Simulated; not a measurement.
**H2O on SiC (110)**

This session takes SiC and sets out to prepare the clean (110) slab, then find where and how strongly H2O adsorbs.

The COD entry's cell or inner coordinates are ideal or old and differ from later refinements, so a difference from it is no clean test against experiment.

Program: an electronic-structure code. Level of theory: DFT PBE+D3(BJ), scalar-relativistic, plane waves, PAW. These are calculated values, not measurements.

2 further runs of the same task are left out: 1 that didn't finish, 1 set aside as unsound or not needed.

### Step 1. The system as given

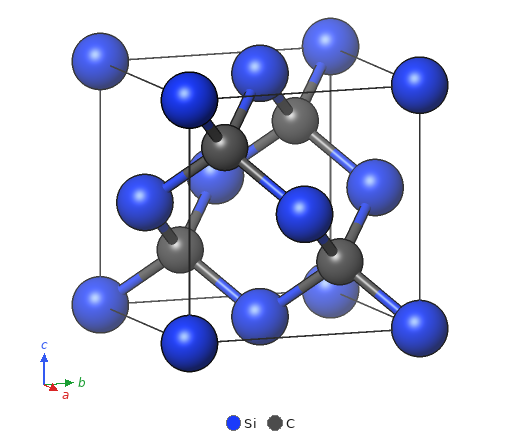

Start, viewed slightly off an axis; silicon blue, carbon dark grey. Atoms on the faces are drawn again on the opposite ones. The cell drawn here is the conventional one.

Structure file:

```
CELL_PARAMETERS angstrom
0.00000 2.17435 2.17435
2.17435 0.00000 2.17435
2.17435 2.17435 0.00000
ATOMIC_POSITIONS crystal
Si 0.00000 0.00000 0.00000
C 0.75000 0.75000 0.75000
```

This cell was relaxed beforehand with the same method: volume 10.28 Å³/atom, gap on the mesh 1.35 eV.

### Step 2. The slab

Miller indices refer to the conventional cell of the relaxed bulk, F-43m (No. 216): a = 4.349 Å, b = 4.349 Å, c = 4.349 Å, α = 90.00°, β = 90.00°, γ = 90.00°.

A (110) slab, 6.1 Å thick as cut, with 17 Å of vacuum, in a 2×2 surface cell; its outer planes are SiC (top) and SiC (bottom).

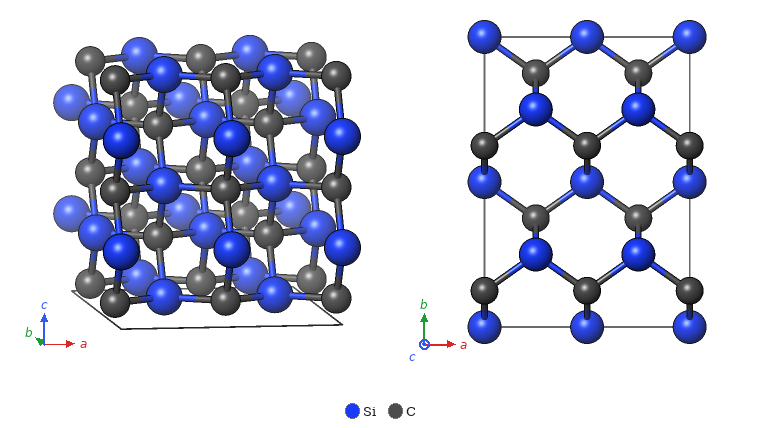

The slab as cut, seen from the side (left, normal up) and from above (right); silicon blue, carbon dark grey. 1×1 surface cells are drawn, with atoms on the cell's edges repeated; the outline under the slab is one cell, and the vacuum is left out.

### Step 3. The clean surface, relaxed

input.yaml reads:

```yaml
crystal:
  lattice:
    - [6.1499993395, 0.0, 0.0]
    - [0.0, 8.6974124746, 0.0]
    - [0.0, 0.0, 23.1499993395]
  atoms:
    - { symbol: Si, position: [0.25, 0.75, 0.3671706368] }
    - { symbol: Si, position: [0.25, 0.25, 0.3671706368] }
    - { symbol: Si, position: [0.75, 0.75, 0.3671706368] }
    - { symbol: Si, position: [0.75, 0.25, 0.3671706368] }
    - { symbol: C, position: [0.5, 0.125, 0.3671706368] }
    - { symbol: C, position: [0.5, 0.625, 0.3671706368] }
    - { symbol: C, position: [0.0, 0.125, 0.3671706368] }
    - { symbol: C, position: [0.0, 0.625, 0.3671706368] }
    - { symbol: Si, position: [0.5, 0.5, 0.4335853184] }
    - { symbol: Si, position: [0.5, 0.0, 0.4335853184] }
    - { symbol: Si, position: [0.0, 0.5, 0.4335853184] }
    - { symbol: Si, position: [0.0, 0.0, 0.4335853184] }
    - { symbol: C, position: [0.75, 0.875, 0.4335853184] }
    - { symbol: C, position: [0.75, 0.375, 0.4335853184] }
    - { symbol: C, position: [0.25, 0.875, 0.4335853184] }
    - { symbol: C, position: [0.25, 0.375, 0.4335853184] }
    - { symbol: Si, position: [0.75, 0.25, 0.5] }
    - { symbol: Si, position: [0.75, 0.75, 0.5] }
    - { symbol: Si, position: [0.25, 0.25, 0.5] }
    - { symbol: Si, position: [0.25, 0.75, 0.5] }
    - { symbol: C, position: [0.0, 0.625, 0.5] }
    - { symbol: C, position: [0.0, 0.125, 0.5] }
    - { symbol: C, position: [0.5, 0.625, 0.5] }
    - { symbol: C, position: [0.5, 0.125, 0.5] }
    - { symbol: Si, position: [0.0, 0.0, 0.5664146816] }
    - { symbol: Si, position: [0.0, 0.5, 0.5664146816] }
    - { symbol: Si, position: [0.5, 0.0, 0.5664146816] }
    - { symbol: Si, position: [0.5, 0.5, 0.5664146816] }
    - { symbol: C, position: [0.25, 0.375, 0.5664146816] }
    - { symbol: C, position: [0.25, 0.875, 0.5664146816] }
    - { symbol: C, position: [0.75, 0.375, 0.5664146816] }
    - { symbol: C, position: [0.75, 0.875, 0.5664146816] }
    - { symbol: Si, position: [0.25, 0.75, 0.6328293632] }
    - { symbol: Si, position: [0.25, 0.25, 0.6328293632] }
    - { symbol: Si, position: [0.75, 0.75, 0.6328293632] }
    - { symbol: Si, position: [0.75, 0.25, 0.6328293632] }
    - { symbol: C, position: [0.5, 0.125, 0.6328293632] }
    - { symbol: C, position: [0.5, 0.625, 0.6328293632] }
    - { symbol: C, position: [0.0, 0.125, 0.6328293632] }
    - { symbol: C, position: [0.0, 0.625, 0.6328293632] }
basis:
  ecutwfc: 420
kpoints:
  mp_grid: { grid: [5, 3, 1] }
hamiltonian:
  xc: pbe
  dispersion: d3bj
scf:
  occupations: { method: gaussian, width: 0.05 }
output:
  forces: true
  eigenvalues: true
  write_density: true
  write_potential: true
  elf: true
  volumetric_format: npy
relax:
  adjacent_minimum: "off"
  f_tol: 0.03
  max_steps: 70
  constraints: [{ sites: [0, 1, 2, 3, 4, 5, 6, 7, 8, 9, 10, 11, 12, 13, 14, 15] }]
efield:
  axis: 3
  dipole_correction: true
  ramp_width: 0.04
```

Launch:

```sh
dft run input.yaml --threads 4 --pin off --max-ram 12288MiB --backend cpu --events-out ev --progress --plain --runs-dir out
```

The log of the run:

```text
Warning: RAYON_NUM_THREADS=4 ignored (pool sized by the plan → 4); use --threads N
Engine: dft, x86_64-unknown-linux-gnu
Pseudopotentials: kind: paw
Pseudopotential: Si, paw, valence charge 4, recommended cutoff 420 eV (normal), Si.paw
Pseudopotential: C, paw, valence charge 4, recommended cutoff 420 eV (normal), C.paw
Functional definition: PBE
  parameter kappa = 0.804
  parameter beta = 0.06672455060314922
  exchange = pbe_x(kappa = kappa, mu = beta*pi^2/3)
  correlation = pbe_c(beta = beta)
Crystal: 40 atoms, lattice volume = 1238.272 Å³
Basis set: ecut = 420 eV, 24257 PW (Γ), exchange–correlation on 90×120×320 points (8 copies of the dense FFT grid, shifted against one another)
Bands: 120, of which v1, the nominal top of the filled ones, is band 80 counted from 1 (79 counted from 0)
Symmetry: 8 space group operations
k-points: 6 of 15 (time reversal used)
Non-local potential: Si, projectors of the file, l = 0: 2, l = 1: 2, l = 2: 2
Non-local potential: C, projectors of the file, l = 0: 2, l = 1: 2, l = 2: 1
PAW form: soft (Blöchl's): semilocal exchange-correlation on the pseudo side does not see the compensation charge
PAW one-centre angular grid: Si, 110 points (default); XC on 64 Gauss nodes
PAW one-centre angular grid: C, 110 points (default); XC on 64 Gauss nodes
Initial density: superposition of atomic densities (neutral atoms: chi_scale 0, normalization atom), corrected by the library's trained network
Initial wavefunctions: pseudopotential atomic-orbital guess
Functional: x = pbe(κ = 0.804, μ = 0.2195149727645171), c = pbe(β = 0.06672455060314922)
SCF iter   1: F=—  HF=-17727.676204 eV  |F-HF|=—  |Δ(HF+E_count)|=         —  Δρ=5.54e-3  dr2=7.47e-1  ethr=1.77e-3  p=0.000 e·Å  D=2.98e-14 V/Å  ΔV_dip=-0.00 eV  dr2_dipole=8.62e-8  V_vac-E_F(+/−)=4.95/4.95 eV  ⟨swp⟩=9.3  Hψ=4406  notcnv=0  defer=106
efield: sawtooth ramp at fractional position 0.9800 (placed from the atoms, in the widest stretch of the axis that holds none; the zero of the levels goes with the place), width 0.0400; the density the first Hamiltonian is built on has a dipole p = 0.000 e·Å; the dipole correction subtracts the counter field D = 2.98e-14 V/Å, which shifts the + side's vacuum level by -0.00 eV against the − side's; the planar-averaged density in the ramp window peaks in size at 9.7e-6 e/Å³
preconditioner: auto → LDOS  [insulator: Δε(μ)=0.069 eV  Ē_g=10.455 eV  σ=0.050 eV  W_gap=0.56  n_scr=148 (ndim 8)  ℏωp=13.3 eV  f_vac=0.566  D(μ)=5.92/eV (n_scr^D=16)  ε∞_Penn≈2.6  β→1.0]
SCF iter   2: F=—  HF=-17727.664012 eV  |F-HF|=—  |Δ(HF+E_count)|=   1.22e-2  Δρ=4.91e-3  dr2=6.21e-1  ethr=4.67e-4  p=0.000 e·Å  D=7.06e-6 V/Å  ΔV_dip=-0.00 eV  dr2_dipole=1.09e-7  V_vac-E_F(+/−)=4.82/4.82 eV  ⟨swp⟩=3.0  Hψ=1216  notcnv=0  defer=191
SCF iter   3: F=—  HF=-17727.583008 eV  |F-HF|=—  |Δ(HF+E_count)|=   8.10e-2  Δρ=7.64e-4  dr2=1.25e-2  ethr=3.88e-4  p=0.000 e·Å  D=2.93e-6 V/Å  ΔV_dip=-0.00 eV  dr2_dipole=8.82e-9  V_vac-E_F(+/−)=4.92/4.92 eV  ⟨swp⟩=2.3  Hψ=924  notcnv=0  defer=191
SCF iter   4: F=—  HF=-17727.582444 eV  |F-HF|=—  |Δ(HF+E_count)|=   5.64e-4  Δρ=1.77e-4  dr2=6.72e-4  ethr=7.84e-6  p=-0.000 e·Å  D=-1.44e-6 V/Å  ΔV_dip=0.00 eV  dr2_dipole=9.50e-9  V_vac-E_F(+/−)=4.93/4.93 eV  ⟨swp⟩=2.0  Hψ=1202  notcnv=0  defer=191
SCF iter   5: F=—  HF=-17727.582474 eV  |F-HF|=—  |Δ(HF+E_count)|=   3.04e-5  Δρ=6.14e-5  dr2=4.96e-5  ethr=4.20e-7  p=0.000 e·Å  D=2.36e-7 V/Å  ΔV_dip=-0.00 eV  dr2_dipole=1.51e-9  V_vac-E_F(+/−)=4.94/4.94 eV  ⟨swp⟩=2.0  Hψ=939  notcnv=0  defer=191
SCF iter   6: F=-17727.582489 eV  HF=-17727.582497 eV  |F-HF|=8.38e-6  |Δ(HF+E_count)|=   2.28e-5  Δρ=2.61e-5  dr2=1.74e-5  ethr=1.41e-8  p=-0.000 e·Å  D=-5.71e-7 V/Å  ΔV_dip=0.00 eV  dr2_dipole=1.85e-9  V_vac-E_F(+/−)=4.94/4.94 eV  ⟨swp⟩=37.7  Hψ=11287  notcnv=0
SCF 1 converged in 6 iterations: F = -17727.582489 eV  dr2 = 1.74e-5
relax step   1: F+E_penalty+E_count = -17727.58248852 eV  Δ(F+E_penalty+E_count) = +0.000e0 eV  max|allowed force component| = 2.832e0 eV/Å  Δτ_max = 0.0000 Å  (6 SCF iters, dr2 threshold 2.25e-5 eV, accepted)
[... 13 lines left out ...]
relax step   2: F+E_penalty+E_count = -17729.41170474 eV  Δ(F+E_penalty+E_count) = -1.829e0 eV  max|allowed force component| = 1.628e0 eV/Å  Δτ_max = 0.1990 Å  (7 SCF iters, dr2 threshold 1.00e-4 eV, accepted)
[... 23 lines left out ...]
relax step   4: F+E_penalty+E_count = -17730.05459951 eV  Δ(F+E_penalty+E_count) = -8.661e-2 eV  max|allowed force component| = 4.245e-1 eV/Å  Δτ_max = 0.0777 Å  (7 SCF iters, dr2 threshold 2.42e-5 eV, accepted)
[... 19 lines left out ...]
relax step   6: F+E_penalty+E_count = -17730.08201890 eV  Δ(F+E_penalty+E_count) = -4.466e-6 eV  max|allowed force component| = 1.929e-2 eV/Å  Δτ_max = 0.0000 Å  (5 SCF iters, accepted)
WARN: The output density's exchange-correlation potential varies sharply where the density is thin. Do not read a vacuum level from v_tot or v_xc, or from such a field of the output density. On a cell that repeats whose density bears no net charge and no dipole along the vacuum's axis use v_es (v_loc + v_h of the components); under efield.dipole_correction with no amplitude use v_es + v_field, which holds any external_charges[].barrier, or the levels of the report's work_function block, which leave it out; under a non-zero efield.amplitude the vacuum is tilted and has no level; on a cell that repeats and bears such a dipole with no correction it is tilted too, and efield.dipole_correction with no amplitude gives each side of its ramp a level where efield: is served; in a cell that repeats whose density bears a net charge (total_charge, or a fill off its count) it is curved and has none; of a slab under crystal.periodic whose density bears no net charge use v_es, which has a level on each side, short of where the two are joined; of another it falls or rises all the way out and has none; of a slab beside external_charges read slab_vacuum_level instead, which it has where they leave it neutral. The grid or the basis barely resolves most such structure, and the values can differ between equally converged runs; as a rule a tighter scf.convergence.dr2_threshold does not remove it. Where the density itself ripples (under the LDA too) a higher basis.ecutwfc lessens it. The files hold the spikes' plane waves up to the density's cutoff. Files: v_tot_of_output_density and the like, and their columns of v_z.tsv (output.write_potential); v_xc_of_output_density and the like, and their columns of v_comp_z.tsv (output.write_potential_components). Measured: with its Gaussian average of σ = 0.25 Å subtracted twice, the exchange-correlation potential is over 0.1 eV at 14 of the grid points where the equally averaged density (valence and model cores) is under 1e-3 e/Å³, and 0.171 eV at the most among them, at an averaged density of 1.3e-7 e/Å³. The input density's (outcome.potential() and, of a run that writes arrays, v_tot and v_xc) is over 0.1 eV, so measured, at 12 points of its own thin density, 0.134 eV at the most. See output.write_potential in the manual, Limitations
SCF converged after 5 iterations
Free energy (F): -17730.082019 eV
Harris-Foulkes:  -17730.082019 eV  (|F-HF|=4.78e-9)
Internal energy: -17730.074300 eV  (E = F + TS)
E sigma→0 (E₀):  -17730.078159 eV
Entropy (-TS):   -0.007719 eV (-0.193 meV/atom)
Fermi energy:    0.040785 eV
Dipole field:    D = -0.009013 V/Å  (p = -0.061675 e·Å, saw-weighted, corrected)
Work function:   Φ+ = 5.1830 eV   Φ− = 4.9744 eV
Levels:          The Fermi level and band energies are counted from a zero that moves with the ramp; work functions are not
--- Per-component energies (eV) ---
  E_band       = -1004.347683
  E_kinetic    = 2662.665494
  E_local      = -77381.417626  (includes V_loc(G=0)·N_el)
  E_nonlocal   = 1039.571016
  E_hartree    = 37504.716956
  E_xc         = -2087.292773
  E_vxc        = -2155.976602  (∫ρ·V_xc dr)
  E_paw        = -12236.734199  (= ΣΔE_a)
  E_vpaw       = -178.602451  (= ΣTr[D̂ρ^β])
  E_aug_tail   = 0.000258  (compensation charges beyond the density's cutoff)
  E_efield     = 0.000278  (sawtooth field / dipole correction)
  E_vefield    = -0.018497  (∫n·V_field dr)
  E_ewald      = 32777.655102
  E_disp       = -9.238803  (pairwise vdW)
  E_smearing   = -0.007719  (= −TS)
  E_closure    = 0.000000  (closes the sum)
  Σ components = -17730.082019   (vs F -17730.082019, Δ=0.00e0)
--- Forces (eV/Å), atoms counted from 1 ---
  atom   1  Si     0.00000000    -2.85188129     1.63727268
  atom   2  Si     0.00000000    -2.85188129     1.63727268
  atom   3  Si     0.00000000    -2.85188129     1.63727268
  atom   4  Si    -0.00000000    -2.85188129     1.63727268
  atom   5  C     -0.00000000     1.82601392    -0.55682315
  atom   6  C     -0.00000000     1.82601392    -0.55682315
  atom   7  C      0.00000000     1.82601392    -0.55682315
  atom   8  C      0.00000000     1.82601392    -0.55682315
  atom   9  Si    -0.00000000     0.29213407    -0.77698895
  atom  10  Si    -0.00000000     0.29213407    -0.77698895
  atom  11  Si     0.00000000     0.29213407    -0.77698895
  atom  12  Si     0.00000000     0.29213407    -0.77698895
  atom  13  C     -0.00000000     0.72102985    -0.31268317
  atom  14  C     -0.00000000     0.72102985    -0.31268317
  atom  15  C      0.00000000     0.72102985    -0.31268317
  atom  16  C      0.00000000     0.72102985    -0.31268317
  atom  17  Si    -0.00000000     0.00635379     0.01928846
  atom  18  Si     0.00000000     0.00635379     0.01928846
  atom  19  Si     0.00000000     0.00635379     0.01928846
  atom  20  Si     0.00000000     0.00635379     0.01928846
  atom  21  C     -0.00000000    -0.00927916    -0.00665928
  atom  22  C     -0.00000000    -0.00927916    -0.00665928
  atom  23  C      0.00000000    -0.00927916    -0.00665928
  atom  24  C     -0.00000000    -0.00927916    -0.00665928
  atom  25  Si    -0.00000000    -0.01163840     0.01333648
  atom  26  Si    -0.00000000    -0.01163840     0.01333648
  atom  27  Si     0.00000000    -0.01163840     0.01333648
  atom  28  Si     0.00000000    -0.01163840     0.01333648
  atom  29  C      0.00000000     0.01175213    -0.00723702
  atom  30  C      0.00000000     0.01175213    -0.00723702
  atom  31  C     -0.00000000     0.01175213    -0.00723702
  atom  32  C      0.00000000     0.01175213    -0.00723702
  atom  33  Si     0.00000000     0.01524216     0.00022023
  atom  34  Si     0.00000000     0.01524216     0.00022023
  atom  35  Si    -0.00000000     0.01524216     0.00022023
  atom  36  Si    -0.00000000     0.01524216     0.00022023
  atom  37  C      0.00000000     0.00027688    -0.00970314
  atom  38  C      0.00000000     0.00027688    -0.00970314
  atom  39  C      0.00000000     0.00027688    -0.00970314
  atom  40  C      0.00000000     0.00027688    -0.00970314
  max |Σ_I F_I| component: 9.26e-5 eV/Å
--- Band table (eV; the first three rows and the last of 6) ---
[... 4 lines left out ...]
--- Relaxed structure (6 steps of the walk, 6 accepted, 0 SCFs on fresh bases) ---
  F+E_penalty+E_count = -17730.08201890 eV   max|allowed force component| = 1.929e-2 eV/Å
  atoms:
    - { symbol: Si, position: [0.25, 0.7499999999999999, 0.3671706368] }
    - { symbol: Si, position: [0.25, 0.24999999999999997, 0.3671706368] }
    - { symbol: Si, position: [0.75, 0.7499999999999999, 0.3671706368] }
    - { symbol: Si, position: [0.75, 0.24999999999999997, 0.3671706368] }
    - { symbol: C, position: [0.5, 0.12499999999999999, 0.3671706368] }
    - { symbol: C, position: [0.5, 0.6249999999999999, 0.3671706368] }
    - { symbol: C, position: [0.0, 0.12499999999999999, 0.3671706368] }
    - { symbol: C, position: [0.0, 0.6249999999999999, 0.3671706368] }
    - { symbol: Si, position: [0.5, 0.49999999999999994, 0.43358531840000003] }
    - { symbol: Si, position: [0.5, 0.0, 0.43358531840000003] }
    - { symbol: Si, position: [0.0, 0.49999999999999994, 0.43358531840000003] }
    - { symbol: Si, position: [0.0, 0.0, 0.43358531840000003] }
    - { symbol: C, position: [0.75, 0.8749999999999999, 0.43358531840000003] }
    - { symbol: C, position: [0.75, 0.37499999999999994, 0.43358531840000003] }
    - { symbol: C, position: [0.25, 0.8749999999999999, 0.43358531840000003] }
    - { symbol: C, position: [0.25, 0.37499999999999994, 0.43358531840000003] }
    - { symbol: Si, position: [0.75, 0.24585252412146397, 0.49936969971900225] }
    - { symbol: Si, position: [0.75, 0.7458525241214637, 0.49936969971900225] }
    - { symbol: Si, position: [0.25, 0.24585252412146397, 0.49936969971900225] }
    - { symbol: Si, position: [0.25, 0.7458525241214637, 0.49936969971900225] }
    - { symbol: C, position: [1.5657968709178882e-35, 0.6217618012848134, 0.5007448079792083] }
    - { symbol: C, position: [-1.9572460886473603e-35, 0.1217618012848135, 0.5007448079792083] }
    - { symbol: C, position: [0.5, 0.6217618012848134, 0.5007448079792083] }
    - { symbol: C, position: [0.5, 0.1217618012848135, 0.5007448079792083] }
    - { symbol: Si, position: [-7.828984354589441e-36, -0.0017758181692195617, 0.5690581480583918] }
    - { symbol: Si, position: [-1.1058440400857586e-34, 0.4982241818307803, 0.5690581480583918] }
    - { symbol: Si, position: [0.5, -0.0017758181692195613, 0.5690581480583918] }
    - { symbol: Si, position: [0.5, 0.4982241818307803, 0.5690581480583918] }
    - { symbol: C, position: [0.25, 0.37545885078033847, 0.5669999144135542] }
    - { symbol: C, position: [0.25, 0.8754588507803385, 0.5669999144135542] }
    - { symbol: C, position: [0.75, 0.37545885078033847, 0.5669999144135542] }
    - { symbol: C, position: [0.75, 0.8754588507803385, 0.5669999144135542] }
    - { symbol: Si, position: [0.25, 0.7227760705773283, 0.6226648707211657] }
    - { symbol: Si, position: [0.25, 0.22277607057732843, 0.6226648707211657] }
    - { symbol: Si, position: [0.75, 0.7227760705773283, 0.6226648707211657] }
    - { symbol: Si, position: [0.75, 0.22277607057732843, 0.6226648707211657] }
    - { symbol: C, position: [0.5, 0.12462938560157467, 0.6339432424041436] }
    - { symbol: C, position: [0.5, 0.6246293856015745, 0.6339432424041436] }
    - { symbol: C, position: [3.7579124902029315e-34, 0.1246293856015747, 0.6339432424041436] }
    - { symbol: C, position: [9.394781225507329e-35, 0.6246293856015745, 0.6339432424041436] }
```

It took 3.7 min on 4 threads of an x86-64 CPU, shared host; peak memory 3.1 GiB.

Step by step:

```csv
step,energy from step 1 (eV/cell),largest force component (eV/Å)
1,0.0000,2.8317
2,-1.8292,1.6284
3,-2.3855,0.5033
4,-2.4721,0.4245
5,-2.4995,0.0192
6,-2.4995,0.0193
```

Step 1 is the start.

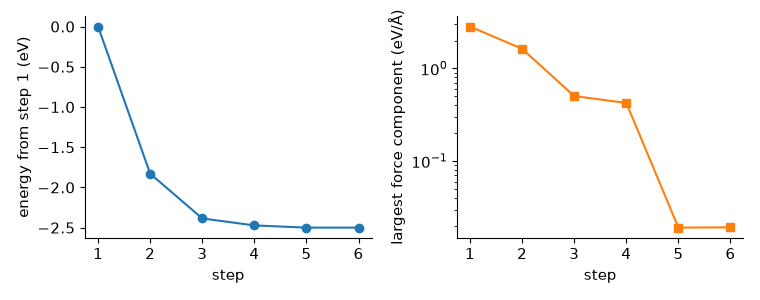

Energy and largest force along the relaxation.

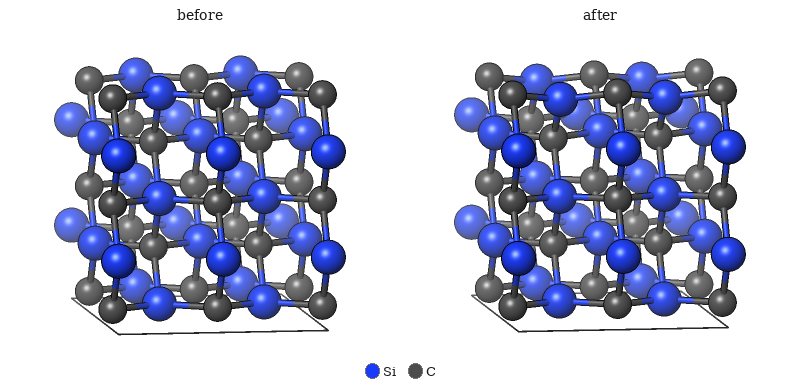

Before and after, at one scale.

The cell repeats along c, and a dipole correction in the vacuum removes the field between the copies.

Atoms 1, 2, 3, 4, 5, 6, 7, 8, 9, 10, 11, 12, 13, 14, 15, 16 (counted from 1; the input counts from 0) are held at their places.

From the log: work function 5.18 eV (top face), 4.97 eV (bottom face); dipole along +c -0.062 e·Å per cell.

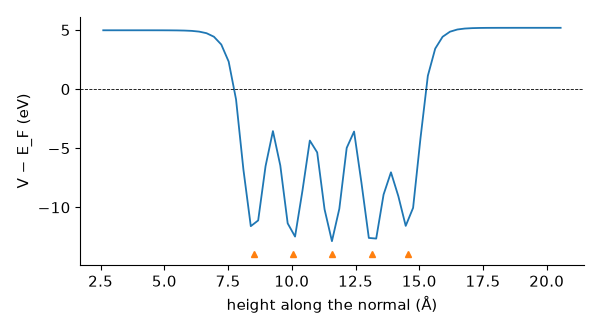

Plane-averaged electrostatic potential energy of an electron across the slab, counted from the Fermi level; triangles mark the atomic planes. The flat parts are the vacuum levels.

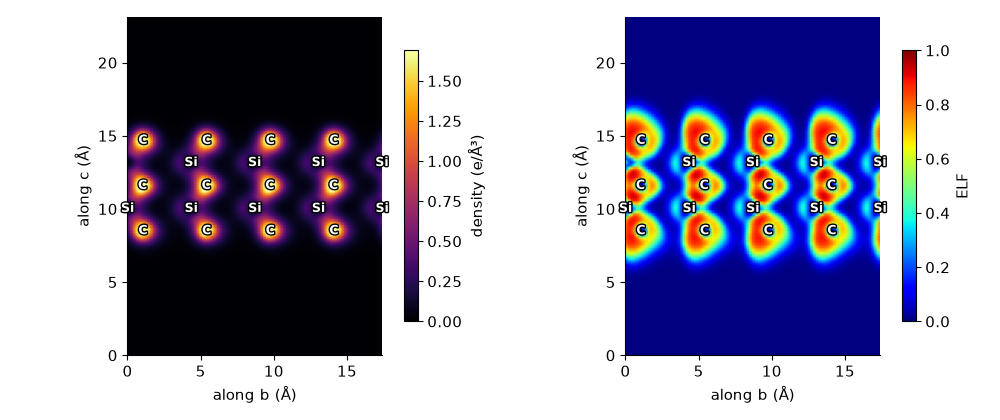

Density (left) and ELF (right) in a lattice plane of the grid's cell (edges 8.70 and 23.15 Å, at 0.000 of the third edge), which holds C and Si. Only atoms in the plane are labelled; the density scale stops at 1.69 e/Å³. Both are smooth fields of the valence electrons: close to the nuclei they are not physical.

Outside the cores ELF peaks at 0.93 on the C–Si line, 0.9 Å from C; 0.92 on the Si–C line, 0.9 Å from Si; 0.90 beside C, off the lines to its neighbours, 0.8 Å from C.

(Part 1 of 3 ends here.)
